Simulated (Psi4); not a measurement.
# NF3 (nitrogen trifluoride): wB97X-V/cc-pVTZ

Aim: the vertical ionisation energy of NF3 (nitrogen trifluoride) at wB97X-V/cc-pVTZ, from 2 runs. 

Program for the calculation: Psi4 1.11.

**What was measured.**

NIST CCCBDB quotes, for the gas: dipole moment 0.23 D.

The runs below are set against these values where they give the same quantity.

## 1. The system as given

NF3: 4 atoms, total charge 0, spin state singlet. SMILES: `FN(F)F`. Geometry: relaxed at PBE0-D4/def2-TZVP.

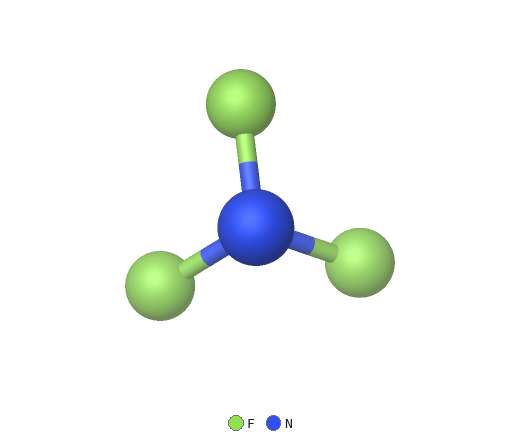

Viewed from a chosen angle; fluorine green, nitrogen blue.

## 2. A single-point energy at wB97X-V/cc-pVTZ

Input file run_ase.py:

```python
import numpy as np
from ase.calculators.psi4 import Psi4
from ase import Atoms

mol = Atoms(['F', 'N', 'F', 'F'], positions=[
    [0.614010, 0.000340, 1.066930],
    [0.353420, -0.074150, -0.266250],
    [-0.636280, -1.006490, -0.312240],
    [-0.331150, 1.080310, -0.488440],
])
calc = Psi4(atoms=mol, method='wb97x-v', basis='cc-pVTZ', memory='2200MB', num_threads=1, charge=0, multiplicity=1, label='psi4-calc')
calc.psi4.set_options({'puream': True, 'e_convergence': 1e-09, 'd_convergence': 1e-08, 'scf_type': 'pk', 'dft_radial_points': 99, 'dft_spherical_points': 590})
mol.calc = calc

print(f'energy: {mol.get_potential_energy():.6f} eV')
```

Command:

```
$ python run_ase.py
```

psi4-calc.dat:

```text
[...]
  Running in c1 symmetry.
[...]
  Nuclear repulsion =  134.276059580442933
[...]
  Multiplicity = 1
[...]
  Nalpha       = 17
  Nbeta        = 17
[...]
    Number of basis functions: 120
[...]
   @RKS iter   1:  -353.99407380420394   -3.34914e-01   4.91456e-03 ADIIS/DIIS
[...]
   @RKS iter  11:  -354.10565792806904   -1.22782e-11   8.69021e-09 DIIS
[...]
    Orbital Energies [Eh]
    ---------------------
    Doubly Occupied:
       1A    -24.835955     2A    -24.835950     3A    -24.835940
       4A    -14.711223     5A     -1.518218     6A     -1.380818
       7A     -1.380808     8A     -0.954242     9A     -0.752657
      10A     -0.752654    11A     -0.711077    12A     -0.611481
      13A     -0.611478    14A     -0.562908    15A     -0.562904
      16A     -0.547731    17A     -0.463786
[...]
  @RKS Final Energy:  -354.10565792806904
   => Energetics <=
    Nuclear Repulsion Energy =            134.2760595804429329
    One-Electron Energy =                -758.1748628348692591
    Two-Electron Energy =                 297.1353233721529818
    DFT Exchange-Correlation Energy =     -27.4830306141900742
    Empirical Dispersion Energy =           0.0000000000000000
    VV10 Nonlocal Energy =                  0.1408525683943190
    Total Energy =                       -354.1056579280690357
[...]
 Multipole Moments:
 ------------------------------------------------------------------------------------
     Multipole            Electronic (a.u.)      Nuclear  (a.u.)        Total (a.u.)
 ------------------------------------------------------------------------------------
 L = 1.  Multiply by 2.5417464519 to convert [e a0] to [Debye]
 Dipole X            :         -0.2211772            0.2619290            0.0407518
 Dipole Y            :          0.0464614           -0.0549564           -0.0084950
 Dipole Z            :          0.1666397           -0.1973249           -0.0306853
 Magnitude           :                                                    0.0517152
[...]
```

Standard output:

```text
energy: -9635.705751 eV
```

Run time: 32 s. Hardware: 1 thread of Intel Xeon 6975P-C (Granite Rapids), shared host; peak memory 0.97 GiB.

## 3. The doublet cation at the same level

Input file input.json:

```json
{
  "schema_name": "qcschema_input",
  "schema_version": 1,
  "molecule": {
    "schema_name": "qcschema_molecule",
    "schema_version": 2,
    "symbols": ["F", "N", "F", "F"],
    "geometry": [1.16031074, 0.00064251, 2.01620549, 0.66786701, -0.14012319, -0.50313958, -1.20239494, -1.90199045, -0.59004809, -0.62578281, 2.04149003, -0.92301783],
    "molecular_charge": 1,
    "molecular_multiplicity": 2,
    "fix_symmetry": "c1"
  },
  "driver": "energy",
  "model": {
    "method": "wb97x-v",
    "basis": "cc-pVTZ"
  },
  "keywords": {
    "reference": "uks",
    "puream": true,
    "e_convergence": 1e-09,
    "d_convergence": 1e-08,
    "scf_type": "pk",
    "dft_radial_points": 99,
    "dft_spherical_points": 590,
    "maxiter": 100
  }
}
```

Command:

```
$ psi4 --qcschema input.json -n 1 --memory 2200MB
```

stdout:

```text
[...]
  Running in c1 symmetry.
[...]
  Nuclear repulsion =  134.276059561418833
[...]
  Multiplicity = 2
[...]
  Nalpha       = 17
  Nbeta        = 16
[...]
    Number of basis functions: 120
[...]
   @UKS iter   1:  -353.37498301470021    2.84176e-01   6.49156e-03 ADIIS/DIIS
[...]
   @UKS iter  14:  -353.61559522188128   -2.95586e-12   3.68275e-09 DIIS
[...]
   @S^2 Observed:                7.587786779E-01
[...]
    Orbital Energies [Eh]
    ---------------------
    Alpha Occupied:
       1A    -25.207424     2A    -25.207421     3A    -25.207412
       4A    -15.143620     5A     -1.875835     6A     -1.733193
       7A     -1.733184     8A     -1.318958     9A     -1.106305
      10A     -1.106303    11A     -1.086262    12A     -0.954623
      13A     -0.954620    14A     -0.902257    15A     -0.902254
      16A     -0.885826    17A     -0.866805
    Alpha Virtual:
      18A     -0.241605    19A     -0.241594    20A     -0.208687
      21A      0.204361    22A      0.204365    23A      0.209650
      24A      0.267076    25A      0.498802    26A      0.498804
[...]
  @UKS Final Energy:  -353.61559522188128
   => Energetics <=
    Nuclear Repulsion Energy =            134.2760595614188333
    One-Electron Energy =                -746.1763169111587786
    Two-Electron Energy =                 285.3405335981715325
    DFT Exchange-Correlation Energy =     -27.1937050913105338
    Empirical Dispersion Energy =           0.0000000000000000
    VV10 Nonlocal Energy =                  0.1378336209977221
    Total Energy =                       -353.6155952218812786
[...]
 Multipole Moments:
 ------------------------------------------------------------------------------------
     Multipole            Electronic (a.u.)      Nuclear  (a.u.)        Total (a.u.)
 ------------------------------------------------------------------------------------
 L = 1.  Multiply by 2.5417464519 to convert [e a0] to [Debye]
 Dipole X            :          0.0567684            0.2619290            0.3186973
 Dipole Y            :         -0.0118816           -0.0549564           -0.0668380
 Dipole Z            :         -0.0427569           -0.1973249           -0.2400819
 Magnitude           :                                                    0.4045672
[...]
```

The result, in JSON:

```text
{
 "driver": "energy",
 "model": {
  "method": "wb97x-v",
  "basis": "cc-pVTZ"
 },
 "success": true,
 "return_result": -353.6155952218813,
 "properties": {
  "calcinfo_nbasis": 120,
  "calcinfo_nmo": 120,
  "calcinfo_nalpha": 17,
  "calcinfo_nbeta": 16,
  "calcinfo_natom": 4,
  "nuclear_repulsion_energy": 134.27605956141883,
  "return_energy": -353.6155952218813,
  "scf_one_electron_energy": -746.1763169111588,
  "scf_two_electron_energy": 285.34053359817153,
  "scf_vv10_energy": 0.13783362099772212,
  "scf_xc_energy": -27.193705091310534,
  "scf_dipole_moment": [0.31869731474282326, -0.06683799849619737, -0.24008185955654887],
  "scf_total_energy": -353.6155952218813,
  "scf_iterations": 14
 }
}
```

Run time: 45 s. Hardware: 1 thread of Intel Xeon 6975P-C (Granite Rapids), shared host; peak memory 0.96 GiB.

## 4. Results

At wB97X-V/cc-pVTZ:

| quantity | value |
| --- | --- |
| singlet NF3: total energy | -354.10566 Eh |
| singlet NF3: dipole moment | 0.13 D |
| singlet NF3: HOMO energy | -12.62 eV |
| singlet NF3: LUMO energy | 3.67 eV |
| singlet NF3: HOMO–LUMO gap | 16.29 eV |
| doublet cation: total energy | -353.61560 Eh |
| doublet cation: HOMO energy (highest over α and β) | -23.59 eV |
| doublet cation: LUMO energy (lowest over α and β) | -14.02 eV |
| doublet cation: ⟨S²⟩ | 0.759 |
| vertical ionisation energy (to the doublet cation) | 13.335 eV |

**Reading.** The vertical ionisation energy comes to 13.34 eV (1287 kJ/mol). The negative HOMO energy of the first species, 12.62 eV, lies 0.72 eV below that difference. At wB97X-V/cc-pVTZ: The measured dipole moment is 0.23 D (NIST CCCBDB); the computed value is 0.10 D (43 %) too low.
